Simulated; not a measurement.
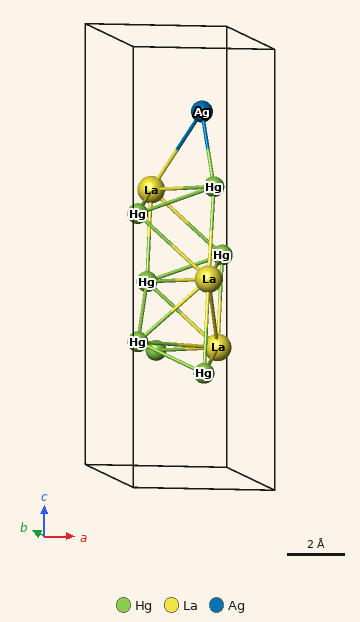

Figure 1. The structure as given in the input (ball-and-stick view of the cell of the calculation, with the vacuum cut short, seen slightly off an axis).

## Geometry relaxation, with input and output: La3AgHg6 (part 1 of 2)

La3AgHg6 (slab, 10 atoms in the cell), computed with DFT PBE, scalar-relativistic, plane waves, PAW, no spin polarisation.

The structure derives from an entry of the Crystallography Open Database. The input holds or restrains some coordinates. It belongs to a series of runs on one base structure; here: Ag over the place (0/4, 1/4) of the surface cell, its height relaxed.

The input:
```yaml
crystal:
  lattice:
    - [5.0975928362, 0.0, 0.0]
    - [-2.5487964181, 5.6891591591, 0.0]
    - [0.0, 0.0, 25.4973353563]
  atoms:
    - { symbol: Hg, position: [0.500888318, 0.0017766361, 0.3333681689] }
    - { symbol: La, position: [0.8010685479, 0.6021370958, 0.3515688835] }
    - { symbol: Hg, position: [0.1012487778, 0.2024975555, 0.3697695981] }
    - { symbol: Hg, position: [0.301956866, 0.6039137319, 0.4425795008] }
    - { symbol: La, position: [0.6024154562, 0.2060380477, 0.4602101176] }
    - { symbol: Hg, position: [0.90240406, 0.8055452435, 0.4759414523] }
    - { symbol: Hg, position: [0.1032050032, 0.2106126151, 0.5505348466] }
    - { symbol: La, position: [0.3968565577, 0.7957492065, 0.5666347999] }
    - { symbol: Hg, position: [0.7222492402, 0.4485655614, 0.5832272034] }
    - { symbol: Ag, position: [0.7222492402, 0.6985655614, 0.6812766648] }
basis:
  ecutwfc: 420
kpoints:
  mp_grid: { grid: [6, 5, 1] }
hamiltonian:
  xc: pbe
scf:
  occupations: { method: gaussian, width: 0.1 }
output:
  forces: true
  eigenvalues: true
relax:
  adjacent_minimum: "off"
  f_tol: 0.02
  max_steps: 25
  constraints: [{ sites: [0, 1, 2, 3, 4, 5, 6, 7, 8] }, { site: 9, fix: xy }]
efield:
  axis: 3
  dipole_correction: true
  ramp_width: 0.04
```

Run on 4 threads of Arm Neoverse V2, 24 GiB of memory available, shared host.

Command:
```bash
dft run input.yaml --threads 4 --pin off --max-ram 10240MiB --backend cpu --events-out ev --progress --plain --runs-dir out
```

The program's output:
```
Engine: dft, aarch64-unknown-linux-gnu
Pseudopotentials: kind: paw
Pseudopotential: Hg, paw, valence charge 20, recommended cutoff 420 eV (normal), Hg.paw
Pseudopotential: La, paw, valence charge 11, recommended cutoff 420 eV (normal), La.paw
Pseudopotential: Ag, paw, valence charge 19, recommended cutoff 420 eV (normal), Ag.paw
Functional definition: PBE
  parameter kappa = 0.804
  parameter beta = 0.06672455060314922
  exchange = pbe_x(kappa = kappa, mu = beta*pi^2/3)
  correlation = pbe_c(beta = beta)
Crystal: 10 atoms, lattice volume = 739.449 Å³
Basis set: ecut = 420 eV, 14499 PW (Γ), exchange–correlation on 72×90×360 points (8 copies of the dense FFT grid, shifted against one another)
Bands: 104, of which v1, the nominal top of the filled ones, is band 86 counted from 1 (85 counted from 0)
Symmetry: 1 space group operations
Space group: P1 (ITA 1), of the structure as read, at distance tolerance 9.0e-5 Å
k-points: 16 of 30 (time reversal used)
Non-local potential: Hg, projectors of the file, l = 0: 3, l = 1: 2, l = 2: 2, l = 3: 1
Non-local potential: La, projectors of the file, l = 0: 3, l = 1: 2, l = 2: 2, l = 3: 3
Non-local potential: Ag, projectors of the file, l = 0: 3, l = 1: 2, l = 2: 2, l = 3: 1
PAW form: soft (Blöchl's): semilocal exchange-correlation on the pseudo side does not see the compensation charge
PAW one-centre angular grid: Hg, 590 points (default); XC on 64 Gauss nodes
PAW one-centre angular grid: La, 590 points (default); XC on 64 Gauss nodes
PAW one-centre angular grid: Ag, 590 points (default); XC on 64 Gauss nodes
Initial density: superposition of atomic densities (neutral atoms: chi_scale 0, normalization atom), corrected by the library's trained network
Initial wavefunctions: pseudopotential atomic-orbital guess
Functional: x = pbe(κ = 0.804, μ = 0.2195149727645171), c = pbe(β = 0.06672455060314922)
SCF iter   1: F=—  HF=-109222.865879 eV  |F-HF|=—  |Δ(HF+E_count)|=         —  Δρ=2.05e-3  dr2=1.24e-1  ethr=1.77e-3  p=-0.056 e·Å  D=-1.37e-2 V/Å  ΔV_dip=0.35 eV  dr2_dipole=2.72e-2  V_vac-E_F(+/−)=3.76/3.41 eV  ⟨swp⟩=8.2  Hψ=6967  notcnv=0
efield: sawtooth ramp at fractional position 0.9873 (placed from the atoms, in the widest stretch of the axis that holds none; the zero of the levels goes with the place), width 0.0400; the density the first Hamiltonian is built on has a dipole p = -0.056 e·Å; the dipole correction subtracts the counter field D = -1.37e-2 V/Å, which shifts the + side's vacuum level by +0.35 eV against the − side's; the planar-averaged density in the ramp window peaks in size at 7.3e-6 e/Å³
preconditioner: auto → LDOS  [metal: Δε(μ)=0.004 eV  Ē_g=8.582 eV  σ=0.100 eV  W_gap=0.02  n_scr=118 (ndim 8)  ℏωp=14.3 eV  f_vac=0.579  D(μ)=12.19/eV (n_scr^D=72)  β→1.0]
SCF iter   2: F=—  HF=-109222.866052 eV  |F-HF|=—  |Δ(HF+E_count)|=   1.73e-4  Δρ=1.35e-3  dr2=2.17e-2  ethr=7.20e-5  p=-0.078 e·Å  D=-1.90e-2 V/Å  ΔV_dip=0.49 eV  dr2_dipole=2.93e-4  V_vac-E_F(+/−)=3.85/3.36 eV  ⟨swp⟩=2.1  Hψ=2883  notcnv=0  defer=161
SCF iter   3: F=—  HF=-109222.863286 eV  |F-HF|=—  |Δ(HF+E_count)|=   2.77e-3  Δρ=8.83e-4  dr2=9.72e-3  ethr=1.26e-5  p=-0.076 e·Å  D=-1.86e-2 V/Å  ΔV_dip=0.48 eV  dr2_dipole=2.85e-4  V_vac-E_F(+/−)=3.85/3.37 eV  ⟨swp⟩=2.0  Hψ=2886  notcnv=0  defer=161
SCF iter   4: F=—  HF=-109222.861970 eV  |F-HF|=—  |Δ(HF+E_count)|=   1.32e-3  Δρ=3.59e-4  dr2=2.66e-3  ethr=5.65e-6  p=-0.074 e·Å  D=-1.82e-2 V/Å  ΔV_dip=0.46 eV  dr2_dipole=1.67e-4  V_vac-E_F(+/−)=3.84/3.38 eV  ⟨swp⟩=2.0  Hψ=2905  notcnv=0  defer=13
SCF iter   5: F=—  HF=-109222.861726 eV  |F-HF|=—  |Δ(HF+E_count)|=   2.44e-4  Δρ=1.82e-4  dr2=5.51e-4  ethr=1.55e-6  p=-0.075 e·Å  D=-1.84e-2 V/Å  ΔV_dip=0.47 eV  dr2_dipole=1.07e-5  V_vac-E_F(+/−)=3.85/3.38 eV  ⟨swp⟩=2.6  Hψ=3004  notcnv=0  defer=13
SCF iter   6: F=—  HF=-109222.861676 eV  |F-HF|=—  |Δ(HF+E_count)|=   5.04e-5  Δρ=6.44e-5  dr2=7.73e-5  ethr=3.20e-7  p=-0.075 e·Å  D=-1.84e-2 V/Å  ΔV_dip=0.47 eV  dr2_dipole=6.95e-7  V_vac-E_F(+/−)=3.85/3.38 eV  ⟨swp⟩=2.0  Hψ=2547  notcnv=0  defer=22
SCF iter   7: F=—  HF=-109222.861685 eV  |F-HF|=—  |Δ(HF+E_count)|=   9.04e-6  Δρ=3.15e-5  dr2=1.55e-5  ethr=4.49e-8  p=-0.075 e·Å  D=-1.84e-2 V/Å  ΔV_dip=0.47 eV  dr2_dipole=3.69e-8  V_vac-E_F(+/−)=3.85/3.38 eV  ⟨swp⟩=2.2  Hψ=2404  notcnv=0  defer=22
SCF iter   8: F=-109222.861683 eV  HF=-109222.861684 eV  |F-HF|=1.54e-6  |Δ(HF+E_count)|=   4.96e-7  Δρ=1.30e-5  dr2=2.76e-6  ethr=5.81e-9  p=-0.075 e·Å  D=-1.84e-2 V/Å  ΔV_dip=0.47 eV  dr2_dipole=3.35e-8  V_vac-E_F(+/−)=3.85/3.38 eV  ⟨swp⟩=15.4  Hψ=9643  notcnv=0
SCF 1 converged in 8 iterations: F = -109222.861683 eV  dr2 = 2.76e-6
  greatest PAW one-centre occupation: 1.000 electrons in one spin orbital (limit 2), on the Hg atom at site 5 (counted from 0), in its partial waves of l = 0
relax step   1: F+E_penalty+E_count = -109222.86168272 eV  Δ(F+E_penalty+E_count) = +0.000e0 eV  max|allowed force component| = 7.490e-1 eV/Å  Δτ_max = 0.0000 Å  (8 SCF iters, dr2 threshold 1.00e-5 eV, accepted)
Initial density: handed on by an earlier stage of this run
Initial wavefunctions: those handed on with the density
iter 1 solved again at ethr=2.10e-5 eV; its pass at ethr=3.10e-3 eV (dr2=3.62e-2 eV) is discarded
SCF iter   1: F=—  HF=-109222.957402 eV  |F-HF|=—  |Δ(HF+E_count)|=         —  Δρ=1.28e-3  dr2=3.61e-2  ethr=2.10e-5  p=-0.075 e·Å  D=-1.84e-2 V/Å  ΔV_dip=0.47 eV  dr2_dipole=5.15e-3  V_vac-E_F(+/−)=3.84/3.38 eV  ⟨swp⟩=2.2  Hψ=4357  notcnv=0  defer=157
efield: sawtooth ramp at fractional position 0.9873 (handed on by an earlier solve), width 0.0400; the density the first Hamiltonian is built on has a dipole p = -0.075 e·Å; the dipole correction subtracts the counter field D = -1.84e-2 V/Å, which shifts the + side's vacuum level by +0.47 eV against the − side's; the planar-averaged density in the ramp window peaks in size at 4.5e-6 e/Å³
preconditioner: auto → LDOS  [metal: Δε(μ)=0.007 eV  Ē_g=8.569 eV  σ=0.100 eV  W_gap=0.04  n_scr=118 (ndim 8)  ℏωp=14.3 eV  f_vac=0.582  D(μ)=11.90/eV (n_scr^D=70)  β→1.0]
SCF iter   2: F=—  HF=-109222.954069 eV  |F-HF|=—  |Δ(HF+E_count)|=   3.33e-3  Δρ=1.27e-3  dr2=1.09e-2  ethr=2.10e-5  p=-0.067 e·Å  D=-1.64e-2 V/Å  ΔV_dip=0.42 eV  dr2_dipole=8.92e-6  V_vac-E_F(+/−)=3.79/3.37 eV  ⟨swp⟩=2.2  Hψ=2789  notcnv=0  defer=157
SCF iter   3: F=—  HF=-109222.952166 eV  |F-HF|=—  |Δ(HF+E_count)|=   1.90e-3  Δρ=6.25e-4  dr2=2.79e-3  ethr=6.35e-6  p=-0.066 e·Å  D=-1.63e-2 V/Å  ΔV_dip=0.41 eV  dr2_dipole=1.01e-5  V_vac-E_F(+/−)=3.79/3.37 eV  ⟨swp⟩=2.2  Hψ=3197  notcnv=0  defer=153
SCF iter   4: F=—  HF=-109222.951470 eV  |F-HF|=—  |Δ(HF+E_count)|=   6.96e-4  Δρ=1.46e-4  dr2=2.09e-4  ethr=1.62e-6  p=-0.067 e·Å  D=-1.64e-2 V/Å  ΔV_dip=0.42 eV  dr2_dipole=1.77e-7  V_vac-E_F(+/−)=3.79/3.37 eV  ⟨swp⟩=2.0  Hψ=2738  notcnv=0  defer=153
SCF iter   5: F=-109222.951418 eV  HF=-109222.951435 eV  |F-HF|=1.71e-5  |Δ(HF+E_count)|=   3.46e-5  Δρ=4.04e-5  dr2=2.38e-5  ethr=2.04e-8  p=-0.067 e·Å  D=-1.64e-2 V/Å  ΔV_dip=0.42 eV  dr2_dipole=1.14e-6  V_vac-E_F(+/−)=3.79/3.37 eV  ⟨swp⟩=14.2  Hψ=11239  notcnv=0
SCF 2 converged in 5 iterations: F = -109222.951418 eV  dr2 = 2.38e-5
relax step   2: F+E_penalty+E_count = -109222.95141813 eV  Δ(F+E_penalty+E_count) = -8.974e-2 eV  max|allowed force component| = 5.011e-1 eV/Å  Δτ_max = 0.1412 Å  (5 SCF iters, dr2 threshold 3.51e-5 eV, accepted)
SCF iter   1: F=—  HF=-109223.009205 eV  |F-HF|=—  |Δ(HF+E_count)|=         —  Δρ=2.08e-3  dr2=8.56e-2  ethr=4.00e-4  p=-0.067 e·Å  D=-1.64e-2 V/Å  ΔV_dip=0.42 eV  dr2_dipole=1.48e-2  V_vac-E_F(+/−)=3.79/3.37 eV  ⟨swp⟩=4.1  Hψ=3113  notcnv=0  defer=156
efield: sawtooth ramp at fractional position 0.9873 (handed on by an earlier solve), width 0.0400; the density the first Hamiltonian is built on has a dipole p = -0.067 e·Å; the dipole correction subtracts the counter field D = -1.64e-2 V/Å, which shifts the + side's vacuum level by +0.42 eV against the − side's; the planar-averaged density in the ramp window peaks in size at 4.3e-6 e/Å³
preconditioner: auto → LDOS  [metal: Δε(μ)=0.003 eV  Ē_g=8.599 eV  σ=0.100 eV  W_gap=0.02  n_scr=118 (ndim 8)  ℏωp=14.3 eV  f_vac=0.586  D(μ)=12.01/eV (n_scr^D=70)  β→1.0]
SCF iter   2: F=—  HF=-109223.001302 eV  |F-HF|=—  |Δ(HF+E_count)|=   7.90e-3  Δρ=2.03e-3  dr2=2.81e-2  ethr=4.98e-5  p=-0.058 e·Å  D=-1.42e-2 V/Å  ΔV_dip=0.36 eV  dr2_dipole=4.92e-4  V_vac-E_F(+/−)=3.74/3.37 eV  ⟨swp⟩=2.1  Hψ=3254  notcnv=0  defer=157
SCF iter   3: F=—  HF=-109222.996140 eV  |F-HF|=—  |Δ(HF+E_count)|=   5.16e-3  Δρ=8.90e-4  dr2=6.23e-3  ethr=1.63e-5  p=-0.057 e·Å  D=-1.38e-2 V/Å  ΔV_dip=0.35 eV  dr2_dipole=8.31e-5  V_vac-E_F(+/−)=3.73/3.37 eV  ⟨swp⟩=2.1  Hψ=2770  notcnv=0  defer=157
SCF iter   4: F=—  HF=-109222.994707 eV  |F-HF|=—  |Δ(HF+E_count)|=   1.43e-3  Δρ=1.67e-4  dr2=5.93e-4  ethr=3.62e-6  p=-0.058 e·Å  D=-1.41e-2 V/Å  ΔV_dip=0.36 eV  dr2_dipole=7.61e-5  V_vac-E_F(+/−)=3.73/3.37 eV  ⟨swp⟩=2.0  Hψ=3148  notcnv=0  defer=156
SCF iter   5: F=—  HF=-109222.994691 eV  |F-HF|=—  |Δ(HF+E_count)|=   1.59e-5  Δρ=8.42e-5  dr2=1.03e-4  ethr=3.45e-7  p=-0.058 e·Å  D=-1.43e-2 V/Å  ΔV_dip=0.36 eV  dr2_dipole=8.90e-6  V_vac-E_F(+/−)=3.74/3.37 eV  ⟨swp⟩=2.0  Hψ=1770  notcnv=0  defer=156
SCF iter   6: F=-109222.994666 eV  HF=-109222.994675 eV  |F-HF|=9.09e-6  |Δ(HF+E_count)|=   1.61e-5  Δρ=2.37e-5  dr2=1.38e-5  ethr=9.13e-9  p=-0.059 e·Å  D=-1.44e-2 V/Å  ΔV_dip=0.37 eV  dr2_dipole=9.16e-7  V_vac-E_F(+/−)=3.74/3.37 eV  ⟨swp⟩=15.2  Hψ=11403  notcnv=0
SCF 3 converged in 6 iterations: F = -109222.994666 eV  dr2 = 1.38e-5
relax step   3: F+E_penalty+E_count = -109222.99466551 eV  Δ(F+E_penalty+E_count) = -4.325e-2 eV  max|allowed force component| = 1.222e-1 eV/Å  Δτ_max = 0.1950 Å  (6 SCF iters, dr2 threshold 1.57e-5 eV, accepted)
SCF iter   1: F=—  HF=-109222.996829 eV  |F-HF|=—  |Δ(HF+E_count)|=         —  Δρ=4.19e-4  dr2=2.90e-3  ethr=2.02e-5  p=-0.059 e·Å  D=-1.44e-2 V/Å  ΔV_dip=0.37 eV  dr2_dipole=2.35e-4  V_vac-E_F(+/−)=3.74/3.37 eV  ⟨swp⟩=2.4  Hψ=2872  notcnv=0  defer=76
efield: sawtooth ramp at fractional position 0.9873 (handed on by an earlier solve), width 0.0400; the density the first Hamiltonian is built on has a dipole p = -0.059 e·Å; the dipole correction subtracts the counter field D = -1.44e-2 V/Å, which shifts the + side's vacuum level by +0.37 eV against the − side's; the planar-averaged density in the ramp window peaks in size at 4.2e-6 e/Å³
preconditioner: auto → LDOS  [metal: Δε(μ)=0.010 eV  Ē_g=8.618 eV  σ=0.100 eV  W_gap=0.06  n_scr=118 (ndim 8)  ℏωp=14.3 eV  f_vac=0.585  D(μ)=12.24/eV (n_scr^D=72)  β→1.0]
SCF iter   2: F=—  HF=-109222.996564 eV  |F-HF|=—  |Δ(HF+E_count)|=   2.66e-4  Δρ=4.06e-4  dr2=1.08e-3  ethr=1.68e-6  p=-0.059 e·Å  D=-1.45e-2 V/Å  ΔV_dip=0.37 eV  dr2_dipole=7.28e-6  V_vac-E_F(+/−)=3.74/3.37 eV  ⟨swp⟩=2.6  Hψ=3211  notcnv=0  defer=77
SCF iter   3: F=—  HF=-109222.996361 eV  |F-HF|=—  |Δ(HF+E_count)|=   2.02e-4  Δρ=1.87e-4  dr2=2.53e-4  ethr=6.28e-7  p=-0.060 e·Å  D=-1.48e-2 V/Å  ΔV_dip=0.38 eV  dr2_dipole=2.26e-6  V_vac-E_F(+/−)=3.75/3.37 eV  ⟨swp⟩=2.2  Hψ=2788  notcnv=0  defer=77
SCF iter   4: F=—  HF=-109222.996313 eV  |F-HF|=—  |Δ(HF+E_count)|=   4.79e-5  Δρ=4.56e-5  dr2=1.83e-5  ethr=1.47e-7  p=-0.060 e·Å  D=-1.47e-2 V/Å  ΔV_dip=0.38 eV  dr2_dipole=1.67e-10  V_vac-E_F(+/−)=3.75/3.37 eV  ⟨swp⟩=2.0  Hψ=2742  notcnv=0  defer=77
SCF iter   5: F=—  HF=-109222.996310 eV  |F-HF|=—  |Δ(HF+E_count)|=   3.47e-6  Δρ=9.74e-6  dr2=1.33e-6  ethr=1.06e-8  p=-0.060 e·Å  D=-1.47e-2 V/Å  ΔV_dip=0.37 eV  dr2_dipole=4.00e-8  V_vac-E_F(+/−)=3.75/3.37 eV  ⟨swp⟩=2.0  Hψ=2784  notcnv=0  defer=77
SCF iter   6: F=-109222.996310 eV  HF=-109222.996310 eV  |F-HF|=2.15e-7  |Δ(HF+E_count)|=   2.29e-7  Δρ=3.27e-6  dr2=3.07e-7  ethr=5.42e-10  p=-0.060 e·Å  D=-1.47e-2 V/Å  ΔV_dip=0.37 eV  dr2_dipole=4.39e-8  V_vac-E_F(+/−)=3.75/3.37 eV  ⟨swp⟩=12.6  Hψ=9057  notcnv=0
SCF 4 converged in 6 iterations: F = -109222.996310 eV  dr2 = 3.07e-7
relax step   4: F+E_penalty+E_count = -109222.99630985 eV  Δ(F+E_penalty+E_count) = -1.644e-3 eV  max|allowed force component| = 3.604e-2 eV/Å  Δτ_max = 0.0393 Å  (6 SCF iters, dr2 threshold 9.33e-7 eV, accepted)
SCF iter   1: F=—  HF=-109222.996485 eV  |F-HF|=—  |Δ(HF+E_count)|=         —  Δρ=9.81e-5  dr2=1.64e-4  ethr=9.24e-7  p=-0.060 e·Å  D=-1.47e-2 V/Å  ΔV_dip=0.37 eV  dr2_dipole=1.85e-5  V_vac-E_F(+/−)=3.75/3.37 eV  ⟨swp⟩=3.0  Hψ=3348  notcnv=0
efield: sawtooth ramp at fractional position 0.9873 (handed on by an earlier solve), width 0.0400; the density the first Hamiltonian is built on has a dipole p = -0.060 e·Å; the dipole correction subtracts the counter field D = -1.47e-2 V/Å, which shifts the + side's vacuum level by +0.37 eV against the − side's; the planar-averaged density in the ramp window peaks in size at 4.3e-6 e/Å³
preconditioner: auto → LDOS  [metal: Δε(μ)=0.001 eV  Ē_g=8.618 eV  σ=0.100 eV  W_gap=0.01  n_scr=118 (ndim 8)  ℏωp=14.3 eV  f_vac=0.585  D(μ)=12.20/eV (n_scr^D=72)  β→1.0]
SCF iter   2: F=—  HF=-109222.996485 eV  |F-HF|=—  |Δ(HF+E_count)|=   3.26e-7  Δρ=9.51e-5  dr2=5.91e-5  ethr=9.53e-8  p=-0.060 e·Å  D=-1.46e-2 V/Å  ΔV_dip=0.37 eV  dr2_dipole=2.61e-8  V_vac-E_F(+/−)=3.75/3.37 eV  ⟨swp⟩=2.2  Hψ=3209  notcnv=0
SCF iter   3: F=—  HF=-109222.996483 eV  |F-HF|=—  |Δ(HF+E_count)|=   1.73e-6  Δρ=4.36e-5  dr2=1.37e-5  ethr=3.43e-8  p=-0.060 e·Å  D=-1.46e-2 V/Å  ΔV_dip=0.37 eV  dr2_dipole=1.64e-8  V_vac-E_F(+/−)=3.74/3.37 eV  ⟨swp⟩=2.2  Hψ=2783  notcnv=0
SCF iter   4: F=—  HF=-109222.996480 eV  |F-HF|=—  |Δ(HF+E_count)|=   3.22e-6  Δρ=1.04e-5  dr2=1.02e-6  ethr=7.96e-9  p=-0.060 e·Å  D=-1.46e-2 V/Å  ΔV_dip=0.37 eV  dr2_dipole=1.01e-8  V_vac-E_F(+/−)=3.74/3.37 eV  ⟨swp⟩=2.0  Hψ=2753  notcnv=0
SCF iter   5: F=—  HF=-109222.996480 eV  |F-HF|=—  |Δ(HF+E_count)|=   1.13e-7  Δρ=2.57e-6  dr2=1.22e-7  ethr=5.96e-10  p=-0.060 e·Å  D=-1.46e-2 V/Å  ΔV_dip=0.37 eV  dr2_dipole=7.34e-9  V_vac-E_F(+/−)=3.74/3.37 eV  ⟨swp⟩=2.0  Hψ=2786  notcnv=0
SCF iter   6: F=-109222.996480 eV  HF=-109222.996480 eV  |F-HF|=1.08e-8  |Δ(HF+E_count)|=   2.48e-8  Δρ=9.17e-7  dr2=2.44e-8  ethr=5.81e-11  p=-0.060 e·Å  D=-1.46e-2 V/Å  ΔV_dip=0.37 eV  dr2_dipole=2.64e-9  V_vac-E_F(+/−)=3.74/3.37 eV  ⟨swp⟩=10.0  Hψ=7291  notcnv=0
SCF 5 converged in 6 iterations: F = -109222.996480 eV  dr2 = 2.44e-8
relax step   5: F+E_penalty+E_count = -109222.99648002 eV  Δ(F+E_penalty+E_count) = -1.702e-4 eV  max|allowed force component| = 6.906e-4 eV/Å  Δτ_max = 0.0092 Å  (6 SCF iters, accepted)
```

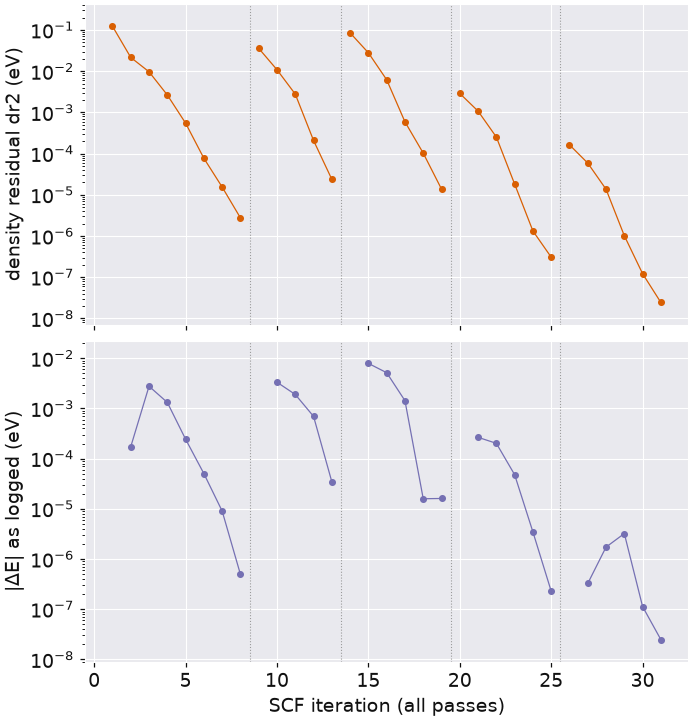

Figure 2. Convergence of the self-consistent field: density residual dr2 and size of the energy change against the SCF iteration. The dotted lines part the SCF passes of the relaxation: geometry steps, rejected trials and re-solves on a re-selected basis. The 5 passes take 5 to 8 iterations each, 31 in all.

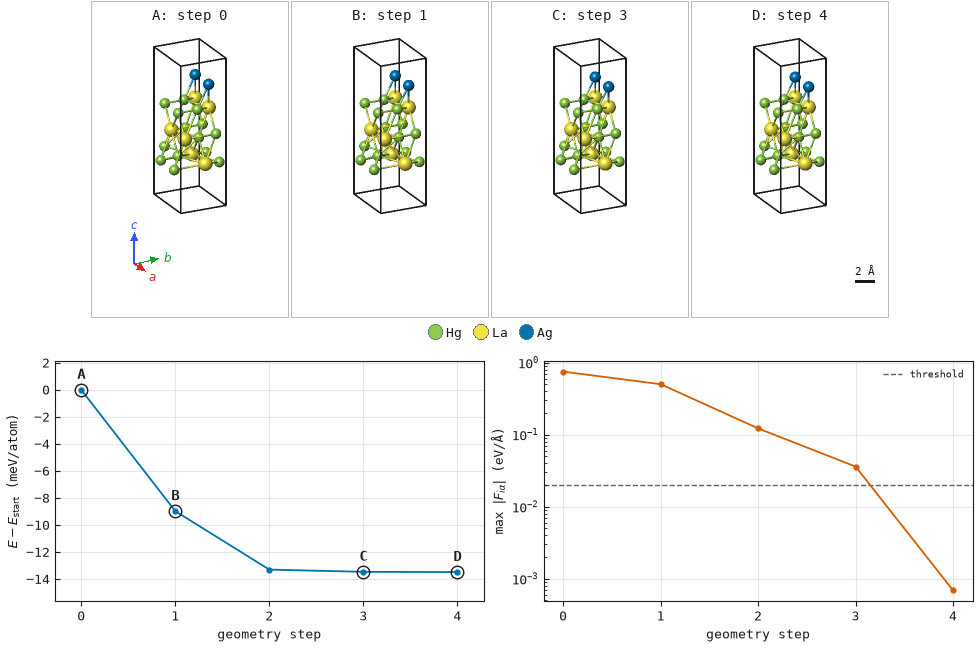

Figure 3. Frames of the restrained relaxation (ball-and-stick view of the 2 × 1 repeat of the cell, with the vacuum cut short, seen slightly off an axis) above the curves, on which the letters mark them (the first geometry is step 0 here and step 1 in the log).

Cost: the PBE relaxation behind this (10 atoms in its input) took 2.9 min (wall time) on 4 threads of Arm Neoverse V2. The machine was shared, and the program was a development build.
